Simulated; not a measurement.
A free Li atom in the configuration [He] 2s1. Theory: scalar-relativistic Kohn-Sham, LDA (Slater exchange, Perdew-Wang correlation), spin-unpolarised, spherical densities, point nucleus (computed with the in-house radial solver).

```
Z 3
configuration [He] 2s1
relativity scalar-relativistic
functional lda,pw
spin unpolarised
nucleus point
c 137.035999084
```

The run was one of a batch (task.json lists them), launched with:
```bash
python run_ks.py task.json out
```

Wanted: the number of electrons inside radius r (solid) and the radial density 4πr²ρ (dashed).

The count levels off at 3 electrons. Half of them lie within 0.761 bohr, 90 % within 4.60 bohr and 99 % within 7.78 bohr. The radial density has a minimum at 1.83 bohr, where the count stands at 2.1; this parts the shells that the density resolves.

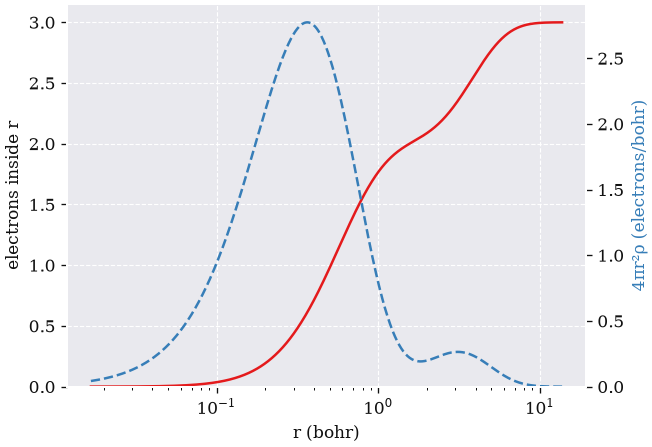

Cost: the run behind this took 0.04 s (wall time) on one thread of Arm Neoverse N1. The host was shared with other jobs, which can slow a run.
